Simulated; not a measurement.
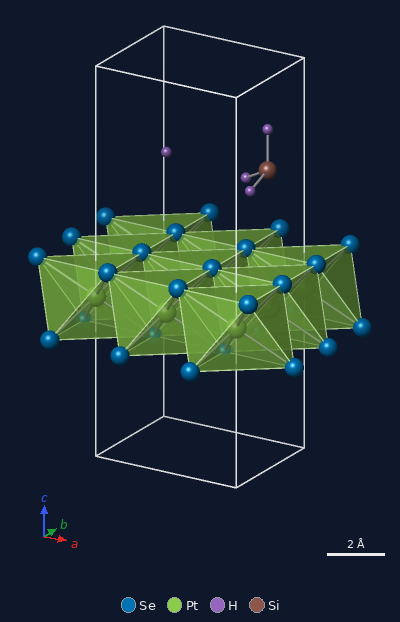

The starting structure (polyhedral view of the cell of the calculation, with the vacuum cut short, seen slightly off an axis; polyhedra are completed across the faces of the cell). An atom can appear more than once, as a periodic image.

Pt4SiH4Se8: geometry relaxation (part 1 of 3)

- system: Pt4SiH4Se8 (slab, 17 atoms in the cell)
- method: DFT PBE+D3(BJ), scalar-relativistic, plane waves, PAW, no spin polarisation

The structure derives from an entry of the Crystallography Open Database. The input holds or restrains some coordinates. Forces given for the steps count only the free coordinates. It belongs to a series of runs on one base structure; here: 1 SiH4 a cell, inverted, over a top Se site.

## Input file
```yaml
crystal:
  lattice:
    - [7.5434048785, 0.0, 0.0]
    - [-3.7717024393, 6.5327802559, 0.0]
    - [0.0, 0.0, 22.5470116858]
  atoms:
    - { symbol: Se, position: [0.3333333333, 0.1666666667, 0.3548142038] }
    - { symbol: Se, position: [0.3333333333, 0.6666666667, 0.3548142038] }
    - { symbol: Se, position: [0.8333333333, 0.1666666667, 0.3548142038] }
    - { symbol: Se, position: [0.8333333333, 0.6666666667, 0.3548142038] }
    - { symbol: Pt, position: [0.0, 0.0, 0.4119199259] }
    - { symbol: Pt, position: [0.0, 0.5, 0.4119199259] }
    - { symbol: Pt, position: [0.5, 0.0, 0.4119199259] }
    - { symbol: Pt, position: [0.5, 0.5, 0.4119199259] }
    - { symbol: Se, position: [0.1666666667, 0.3333333333, 0.4690279218] }
    - { symbol: Se, position: [0.1666666667, 0.8333333333, 0.4690279218] }
    - { symbol: Se, position: [0.6666666667, 0.3333333333, 0.4690279218] }
    - { symbol: Se, position: [0.6666666667, 0.8333333333, 0.4690279218] }
    - { symbol: H, position: [0.834891045, 0.8044533204, 0.6711034812] }
    - { symbol: Si, position: [0.834891045, 0.8044533204, 0.6054628535] }
    - { symbol: H, position: [0.6666666667, 0.8333333333, 0.5830119848] }
    - { symbol: H, position: [1.0319878682, 0.972665101, 0.5830119848] }
    - { symbol: H, position: [0.8060015797, 0.607341432, 0.5830119848] }
basis:
  ecutwfc: 420
kpoints:
  mp_grid: { grid: [3, 3, 1] }
hamiltonian:
  xc: pbe
  dispersion: d3bj
scf:
  occupations: { method: gaussian, width: 0.1 }
output:
  forces: true
  eigenvalues: true
  write_density: true
  write_potential: true
  elf: true
  volumetric_format: npy
relax:
  adjacent_minimum: "off"
  f_tol: 0.04
  max_steps: 100
  constraints: [{ sites: [0, 1, 2, 3] }]
efield:
  axis: 3
  dipole_correction: true
  ramp_width: 0.04
```

Run on 4 threads of Intel Xeon @ 2.50GHz (Skylake/Cascade Lake), 16 GiB of memory available, shared host.

Command:
```bash
dft run input.yaml --threads 4 --pin off --max-ram 12288MiB --backend cpu --events-out ev --progress --plain --runs-dir out
```

## The program's output
```
Engine: dft, x86_64-unknown-linux-gnu
Pseudopotentials: kind: paw
Pseudopotential: Se, paw, valence charge 16, recommended cutoff 420 eV (normal), Se.paw
Pseudopotential: Pt, paw, valence charge 18, recommended cutoff 420 eV (normal), Pt.paw
Pseudopotential: H, paw, valence charge 1, recommended cutoff 420 eV (normal), H.paw
Pseudopotential: Si, paw, valence charge 4, recommended cutoff 420 eV (normal), Si.paw
Functional definition: PBE
  parameter kappa = 0.804
  parameter beta = 0.06672455060314922
  exchange = pbe_x(kappa = kappa, mu = beta*pi^2/3)
  correlation = pbe_c(beta = beta)
Crystal: 17 atoms, lattice volume = 1111.103 Å³
Basis set: ecut = 420 eV, 21783 PW (Γ), exchange–correlation on 108×108×320 points (8 copies of the dense FFT grid, shifted against one another)
Bands: 125, of which v1, the nominal top of the filled ones, is band 104 counted from 1 (103 counted from 0)
Symmetry: 1 space group operations
Space group: P1 (ITA 1), of the structure as read, at distance tolerance 1.0e-4 Å
k-points: 5 of 9 (time reversal used)
Non-local potential: Se, projectors of the file, l = 0: 2, l = 1: 2, l = 2: 3, l = 3: 1
Non-local potential: Pt, projectors of the file, l = 0: 3, l = 1: 2, l = 2: 2, l = 3: 1
Non-local potential: H, projectors of the file, l = 0: 2, l = 1: 1
Non-local potential: Si, projectors of the file, l = 0: 2, l = 1: 2, l = 2: 2
PAW form: soft (Blöchl's): semilocal exchange-correlation on the pseudo side does not see the compensation charge
PAW one-centre angular grid: Se, 590 points (default); XC on 64 Gauss nodes
PAW one-centre angular grid: Pt, 590 points (default); XC on 64 Gauss nodes
PAW one-centre angular grid: H, 110 points (default); XC on 64 Gauss nodes
PAW one-centre angular grid: Si, 110 points (default); XC on 64 Gauss nodes
Initial density: superposition of atomic densities (neutral atoms: chi_scale 0, normalization atom), corrected by the library's trained network
Initial wavefunctions: pseudopotential atomic-orbital guess
Functional: x = pbe(κ = 0.804, μ = 0.2195149727645171), c = pbe(β = 0.06672455060314922)
SCF iter   1: F=—  HF=-94552.275543 eV  |F-HF|=—  |Δ(HF+E_count)|=         —  Δρ=1.64e-3  dr2=3.69e-2  ethr=1.77e-3  p=0.019 e·Å  D=3.08e-3 V/Å  ΔV_dip=-0.07 eV  dr2_dipole=4.43e-4  V_vac-E_F(+/−)=4.80/4.87 eV  ⟨swp⟩=6.6  Hψ=2307  notcnv=0  defer=26
efield: sawtooth ramp at fractional position 0.9930 (placed from the atoms, in the widest stretch of the axis that holds none; the zero of the levels goes with the place), width 0.0400; the density the first Hamiltonian is built on has a dipole p = 0.019 e·Å; the dipole correction subtracts the counter field D = 3.08e-3 V/Å, which shifts the + side's vacuum level by -0.07 eV against the − side's; the planar-averaged density in the ramp window peaks in size at 8.1e-6 e/Å³
preconditioner: auto → Resta (q_TF=auto, 2.064 Å⁻¹)  ε∞=2.5  [insulator: Δε(μ)=1.587 eV  Ē_g=9.043 eV  σ=0.100 eV  W_gap=1.00  n_scr=176 (ndim 8)  ℏωp=10.9 eV  f_vac=0.691  D(μ)=0.00/eV (n_scr^D=0)  ε∞_Penn≈2.5  vacuum switching on, ρ_ref=5.9e-3 e/Å³]
SCF iter   2: F=—  HF=-94552.285054 eV  |F-HF|=—  |Δ(HF+E_count)|=   9.51e-3  Δρ=8.13e-4  dr2=1.28e-2  ethr=1.77e-5  p=0.033 e·Å  D=5.35e-3 V/Å  ΔV_dip=-0.12 eV  dr2_dipole=8.09e-5  V_vac-E_F(+/−)=4.78/4.90 eV  ⟨swp⟩=2.6  Hψ=964  notcnv=0  defer=51
SCF iter   3: F=—  HF=-94552.286726 eV  |F-HF|=—  |Δ(HF+E_count)|=   1.67e-3  Δρ=5.65e-4  dr2=7.18e-3  ethr=6.17e-6  p=0.025 e·Å  D=4.12e-3 V/Å  ΔV_dip=-0.09 eV  dr2_dipole=6.53e-4  V_vac-E_F(+/−)=4.77/4.87 eV  ⟨swp⟩=2.0  Hψ=760  notcnv=0  defer=51
SCF iter   4: F=—  HF=-94552.287026 eV  |F-HF|=—  |Δ(HF+E_count)|=   3.01e-4  Δρ=2.38e-4  dr2=3.30e-3  ethr=3.45e-6  p=0.039 e·Å  D=6.34e-3 V/Å  ΔV_dip=-0.14 eV  dr2_dipole=6.06e-4  V_vac-E_F(+/−)=4.75/4.90 eV  ⟨swp⟩=2.0  Hψ=758  notcnv=0  defer=51
SCF iter   5: F=—  HF=-94552.286818 eV  |F-HF|=—  |Δ(HF+E_count)|=   2.08e-4  Δρ=1.12e-4  dr2=1.45e-4  ethr=1.58e-6  p=0.032 e·Å  D=5.20e-3 V/Å  ΔV_dip=-0.12 eV  dr2_dipole=3.04e-6  V_vac-E_F(+/−)=4.77/4.88 eV  ⟨swp⟩=2.0  Hψ=619  notcnv=0  defer=51
SCF iter   6: F=-94552.286885 eV  HF=-94552.286894 eV  |F-HF|=8.58e-6  |Δ(HF+E_count)|=   7.56e-5  Δρ=5.11e-5  dr2=3.35e-5  ethr=1.92e-8  p=0.032 e·Å  D=5.20e-3 V/Å  ΔV_dip=-0.12 eV  dr2_dipole=1.11e-7  V_vac-E_F(+/−)=4.77/4.89 eV  ⟨swp⟩=22.4  Hψ=6422  notcnv=0
SCF 1 converged in 6 iterations: F = -94552.286885 eV  dr2 = 3.35e-5
  greatest PAW one-centre occupation: 1.000 electrons in one spin orbital (limit 2), on the Pt atom at site 5 (counted from 0), in its partial waves of l = 0
relax step   1: F+E_penalty+E_count = -94552.28688507 eV  Δ(F+E_penalty+E_count) = +0.000e0 eV  max|allowed force component| = 4.874e-1 eV/Å  Δτ_max = 0.0000 Å  (6 SCF iters, dr2 threshold 4.00e-5 eV, accepted)
Initial density: handed on by an earlier stage of this run
Initial wavefunctions: those handed on with the density
iter 1 solved again at ethr=9.66e-5 eV; its pass at ethr=3.10e-3 eV (dr2=2.01e-1 eV) is discarded
SCF iter   1: F=—  HF=-94552.375666 eV  |F-HF|=—  |Δ(HF+E_count)|=         —  Δρ=5.73e-3  dr2=2.01e-1  ethr=9.66e-5  p=0.032 e·Å  D=5.20e-3 V/Å  ΔV_dip=-0.12 eV  dr2_dipole=9.05e-4  V_vac-E_F(+/−)=4.74/4.86 eV  ⟨swp⟩=1.0  Hψ=1883  notcnv=0  defer=65
efield: sawtooth ramp at fractional position 0.9930 (handed on by an earlier solve), width 0.0400; the density the first Hamiltonian is built on has a dipole p = 0.032 e·Å; the dipole correction subtracts the counter field D = 5.20e-3 V/Å, which shifts the + side's vacuum level by -0.12 eV against the − side's; the planar-averaged density in the ramp window peaks in size at 2.7e-6 e/Å³
preconditioner: auto → Resta (q_TF=auto, 2.064 Å⁻¹)  ε∞=2.5  [insulator: Δε(μ)=1.554 eV  Ē_g=9.057 eV  σ=0.100 eV  W_gap=1.00  n_scr=176 (ndim 8)  ℏωp=10.9 eV  f_vac=0.688  D(μ)=0.00/eV (n_scr^D=0)  ε∞_Penn≈2.5  vacuum switching on, ρ_ref=5.9e-3 e/Å³]
SCF iter   2: F=—  HF=-94552.345635 eV  |F-HF|=—  |Δ(HF+E_count)|=   3.00e-2  Δρ=2.83e-3  dr2=4.65e-2  ethr=9.66e-5  p=-0.001 e·Å  D=-1.99e-4 V/Å  ΔV_dip=0.00 eV  dr2_dipole=1.80e-4  V_vac-E_F(+/−)=4.86/4.85 eV  ⟨swp⟩=2.0  Hψ=677  notcnv=0  defer=65
SCF iter   3: F=—  HF=-94552.346514 eV  |F-HF|=—  |Δ(HF+E_count)|=   8.80e-4  Δρ=9.79e-4  dr2=5.07e-2  ethr=2.24e-5  p=0.039 e·Å  D=6.29e-3 V/Å  ΔV_dip=-0.14 eV  dr2_dipole=6.42e-3  V_vac-E_F(+/−)=4.75/4.89 eV  ⟨swp⟩=2.0  Hψ=760  notcnv=0  defer=65
SCF iter   4: F=—  HF=-94552.340886 eV  |F-HF|=—  |Δ(HF+E_count)|=   5.63e-3  Δρ=3.05e-4  dr2=3.83e-3  ethr=2.24e-5  p=0.006 e·Å  D=1.01e-3 V/Å  ΔV_dip=-0.02 eV  dr2_dipole=9.31e-4  V_vac-E_F(+/−)=4.83/4.85 eV  ⟨swp⟩=2.0  Hψ=676  notcnv=0  defer=65
SCF iter   5: F=—  HF=-94552.340516 eV  |F-HF|=—  |Δ(HF+E_count)|=   3.69e-4  Δρ=1.57e-4  dr2=7.57e-4  ethr=1.84e-6  p=0.021 e·Å  D=3.45e-3 V/Å  ΔV_dip=-0.08 eV  dr2_dipole=2.63e-5  V_vac-E_F(+/−)=4.79/4.87 eV  ⟨swp⟩=2.0  Hψ=749  notcnv=0  defer=65
SCF iter   6: F=—  HF=-94552.340470 eV  |F-HF|=—  |Δ(HF+E_count)|=   4.59e-5  Δρ=5.21e-5  dr2=4.90e-5  ethr=3.64e-7  p=0.023 e·Å  D=3.73e-3 V/Å  ΔV_dip=-0.08 eV  dr2_dipole=8.65e-7  V_vac-E_F(+/−)=4.78/4.86 eV  ⟨swp⟩=2.0  Hψ=658  notcnv=0  defer=65
SCF iter   7: F=—  HF=-94552.340508 eV  |F-HF|=—  |Δ(HF+E_count)|=   3.73e-5  Δρ=3.22e-5  dr2=2.31e-5  ethr=7.14e-9  p=0.024 e·Å  D=3.84e-3 V/Å  ΔV_dip=-0.09 eV  dr2_dipole=1.30e-7  V_vac-E_F(+/−)=4.78/4.86 eV  ⟨swp⟩=20.6  Hψ=6305  notcnv=0
SCF iter   8: F=-94552.340510 eV  HF=-94552.340510 eV  |F-HF|=6.21e-7  |Δ(HF+E_count)|=   2.16e-6  Δρ=9.29e-6  dr2=1.34e-6  ethr=7.14e-9  p=0.024 e·Å  D=3.86e-3 V/Å  ΔV_dip=-0.09 eV  dr2_dipole=2.43e-8  V_vac-E_F(+/−)=4.77/4.86 eV  ⟨swp⟩=15.4  Hψ=5515  notcnv=0
SCF 2 converged in 8 iterations: F = -94552.340510 eV  dr2 = 1.34e-6
  greatest PAW one-centre occupation: 1.000 electrons in one spin orbital (limit 2), on the Pt atom at site 6 (counted from 0), in its partial waves of l = 0
relax step   2: F+E_penalty+E_count = -94552.34051046 eV  Δ(F+E_penalty+E_count) = -5.363e-2 eV  max|allowed force component| = 5.888e-1 eV/Å  Δτ_max = 0.1947 Å  (8 SCF iters, dr2 threshold 1.48e-5 eV, accepted)
[... from here on the SCF iterations and repeated set-up lines of each step are left out, up to the last step ...]
SCF 3 converged in 7 iterations: F = -94552.396460 eV  dr2 = 1.87e-5
relax step   3: F+E_penalty+E_count = -94552.39645986 eV  Δ(F+E_penalty+E_count) = -5.595e-2 eV  max|allowed force component| = 1.394e-1 eV/Å  Δτ_max = 0.1911 Å  (7 SCF iters, dr2 threshold 2.17e-5 eV, accepted)
SCF 4 converged in 9 iterations: F = -94552.415866 eV  dr2 = 9.57e-8
relax step   4: F+E_penalty+E_count = -94552.41586560 eV  Δ(F+E_penalty+E_count) = -1.941e-2 eV  max|allowed force component| = 6.431e-2 eV/Å  Δτ_max = 0.2000 Å  (9 SCF iters, accepted)
SCF 5 converged in 9 iterations: F = -94552.431749 eV  dr2 = 6.12e-8
relax step   5: F+E_penalty+E_count = -94552.43174907 eV  Δ(F+E_penalty+E_count) = -1.588e-2 eV  max|allowed force component| = 6.549e-2 eV/Å  Δτ_max = 0.2000 Å  (9 SCF iters, accepted)
SCF 6 converged in 9 iterations: F = -94552.432374 eV  dr2 = 1.84e-8
relax step   6: F+E_penalty+E_count = -94552.43237435 eV  Δ(F+E_penalty+E_count) = -6.253e-4 eV  max|allowed force component| = 3.248e-1 eV/Å  Δτ_max = 0.1950 Å  (9 SCF iters, accepted)
SCF 7 converged in 5 iterations: F = -94552.441332 eV  dr2 = 7.72e-5
relax step   7: F+E_penalty+E_count = -94552.44133232 eV  Δ(F+E_penalty+E_count) = -8.958e-3 eV  max|allowed force component| = 1.727e-2 eV/Å  Δτ_max = 0.0707 Å  (5 SCF iters, dr2 threshold 1.00e-4 eV, accepted)
SCF 8 converged in 5 iterations: F = -94552.441409 eV  dr2 = 7.25e-8
relax step   8: F+E_penalty+E_count = -94552.44140897 eV  Δ(F+E_penalty+E_count) = -7.665e-5 eV  max|allowed force component| = 1.718e-2 eV/Å  Δτ_max = 0.0000 Å  (5 SCF iters, accepted)
SCF 9 converged in 8 iterations: F = -94552.441973 eV  dr2 = 5.47e-8
relax step   9: F+E_penalty+E_count = -94552.44197321 eV  Δ(F+E_penalty+E_count) = -5.642e-4 eV  max|allowed force component| = 5.525e-3 eV/Å  Δτ_max = 0.0487 Å  (8 SCF iters, accepted)
SCF 10 converged in 9 iterations: F = -94552.442542 eV  dr2 = 7.31e-9
relax step  10: F+E_penalty+E_count = -94552.44254235 eV  Δ(F+E_penalty+E_count) = -5.691e-4 eV  max|allowed force component| = 4.673e-2 eV/Å  Δτ_max = 0.1175 Å  (9 SCF iters, accepted)
SCF 11 converged in 8 iterations: F = -94552.442962 eV  dr2 = 4.18e-8
relax step  11: F+E_penalty+E_count = -94552.44296245 eV  Δ(F+E_penalty+E_count) = -4.201e-4 eV  max|allowed force component| = 3.534e-2 eV/Å  Δτ_max = 0.0425 Å  (8 SCF iters, accepted)
SCF iter   1: F=—  HF=-94552.456274 eV  |F-HF|=—  |Δ(HF+E_count)|=         —  Δρ=3.13e-3  dr2=6.62e-2  ethr=3.14e-4  p=0.006 e·Å  D=9.95e-4 V/Å  ΔV_dip=-0.02 eV  dr2_dipole=4.02e-7  V_vac-E_F(+/−)=4.88/4.90 eV  ⟨swp⟩=4.0  Hψ=1169  notcnv=0  defer=61
efield: sawtooth ramp at fractional position 0.9930 (handed on by an earlier solve), width 0.0400; the density the first Hamiltonian is built on has a dipole p = 0.006 e·Å; the dipole correction subtracts the counter field D = 9.95e-4 V/Å, which shifts the + side's vacuum level by -0.02 eV against the − side's; the planar-averaged density in the ramp window peaks in size at 5.2e-6 e/Å³
preconditioner: auto → Resta (q_TF=auto, 2.064 Å⁻¹)  ε∞=2.5  [insulator: Δε(μ)=1.628 eV  Ē_g=9.033 eV  σ=0.100 eV  W_gap=1.00  n_scr=176 (ndim 8)  ℏωp=10.9 eV  f_vac=0.687  D(μ)=0.00/eV (n_scr^D=0)  ε∞_Penn≈2.5  vacuum switching on, ρ_ref=5.9e-3 e/Å³]
SCF iter   2: F=—  HF=-94552.445784 eV  |F-HF|=—  |Δ(HF+E_count)|=   1.05e-2  Δρ=1.55e-3  dr2=1.57e-2  ethr=3.18e-5  p=0.005 e·Å  D=8.00e-4 V/Å  ΔV_dip=-0.02 eV  dr2_dipole=8.19e-9  V_vac-E_F(+/−)=4.89/4.90 eV  ⟨swp⟩=2.0  Hψ=837  notcnv=0  defer=61
SCF iter   3: F=—  HF=-94552.443688 eV  |F-HF|=—  |Δ(HF+E_count)|=   2.10e-3  Δρ=1.59e-4  dr2=7.06e-4  ethr=7.55e-6  p=0.007 e·Å  D=1.07e-3 V/Å  ΔV_dip=-0.02 eV  dr2_dipole=3.44e-5  V_vac-E_F(+/−)=4.88/4.90 eV  ⟨swp⟩=2.0  Hψ=677  notcnv=0  defer=61
SCF iter   4: F=—  HF=-94552.443753 eV  |F-HF|=—  |Δ(HF+E_count)|=   6.53e-5  Δρ=1.33e-4  dr2=1.06e-3  ethr=3.40e-7  p=0.011 e·Å  D=1.83e-3 V/Å  ΔV_dip=-0.04 eV  dr2_dipole=1.48e-4  V_vac-E_F(+/−)=4.87/4.91 eV  ⟨swp⟩=2.0  Hψ=793  notcnv=0  defer=61
SCF iter   5: F=—  HF=-94552.443656 eV  |F-HF|=—  |Δ(HF+E_count)|=   9.72e-5  Δρ=6.02e-5  dr2=2.54e-4  ethr=3.40e-7  p=0.006 e·Å  D=1.03e-3 V/Å  ΔV_dip=-0.02 eV  dr2_dipole=4.31e-5  V_vac-E_F(+/−)=4.88/4.90 eV  ⟨swp⟩=2.0  Hψ=702  notcnv=0  defer=61
SCF iter   6: F=—  HF=-94552.443646 eV  |F-HF|=—  |Δ(HF+E_count)|=   9.42e-6  Δρ=1.76e-5  dr2=3.85e-6  ethr=1.22e-7  p=0.008 e·Å  D=1.32e-3 V/Å  ΔV_dip=-0.03 eV  dr2_dipole=3.00e-9  V_vac-E_F(+/−)=4.87/4.90 eV  ⟨swp⟩=2.0  Hψ=619  notcnv=0  defer=61
SCF iter   7: F=—  HF=-94552.443478 eV  |F-HF|=—  |Δ(HF+E_count)|=   1.69e-4  Δρ=6.86e-6  dr2=7.96e-7  ethr=1.85e-9  p=0.008 e·Å  D=1.31e-3 V/Å  ΔV_dip=-0.03 eV  dr2_dipole=4.83e-10  V_vac-E_F(+/−)=4.87/4.90 eV  ⟨swp⟩=2.0  Hψ=768  notcnv=0  defer=61
SCF iter   8: F=—  HF=-94552.443478 eV  |F-HF|=—  |Δ(HF+E_count)|=   4.39e-7  Δρ=4.59e-6  dr2=4.57e-7  ethr=3.83e-10  p=0.008 e·Å  D=1.31e-3 V/Å  ΔV_dip=-0.03 eV  dr2_dipole=1.49e-9  V_vac-E_F(+/−)=4.87/4.90 eV  ⟨swp⟩=2.0  Hψ=968  notcnv=0  defer=61
SCF iter   9: F=-94552.443478 eV  HF=-94552.443478 eV  |F-HF|=8.15e-9  |Δ(HF+E_count)|=   3.83e-8  Δρ=1.49e-6  dr2=3.98e-8  ethr=4.81e-11  p=0.008 e·Å  D=1.31e-3 V/Å  ΔV_dip=-0.03 eV  dr2_dipole=1.00e-10  V_vac-E_F(+/−)=4.87/4.90 eV  ⟨swp⟩=16.0  Hψ=4550  notcnv=0
SCF 12 converged in 9 iterations: F = -94552.443478 eV  dr2 = 3.98e-8
relax step  12: F+E_penalty+E_count = -94552.44347827 eV  Δ(F+E_penalty+E_count) = -5.158e-4 eV  max|allowed force component| = 1.465e-2 eV/Å  Δτ_max = 0.0979 Å  (9 SCF iters, accepted)
```

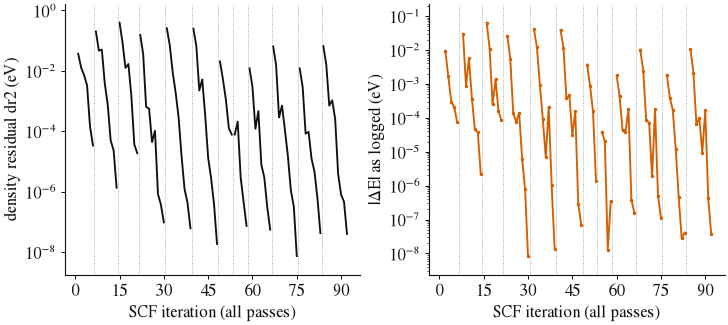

Convergence of the self-consistent field: density residual dr2 and size of the energy change against the SCF iteration. The dotted lines part the SCF passes of the relaxation: geometry steps, rejected trials and re-solves on a re-selected basis. The 12 passes take 5 to 9 iterations each, 92 in all.

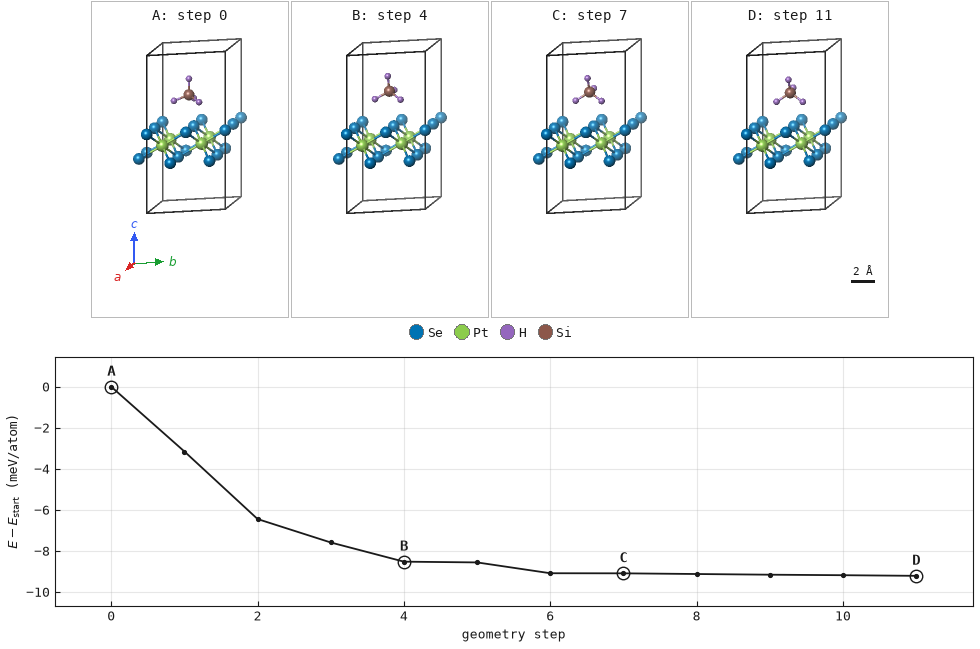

Frames of the restrained relaxation (ball-and-stick view of the cell of the calculation, with the vacuum cut short (origin shifted), with bonded neighbours outside it, seen slightly off an axis) above the curves, on which the letters mark them (the first geometry is step 0 here and step 1 in the log).

Cost: the PBE+D3(BJ) relaxation behind this (17 atoms in its input) took 3.6 min (wall time) on 4 threads of Intel Xeon Platinum 8259CL (Skylake/Cascade Lake). The machine was shared with other jobs. The program was a development build.
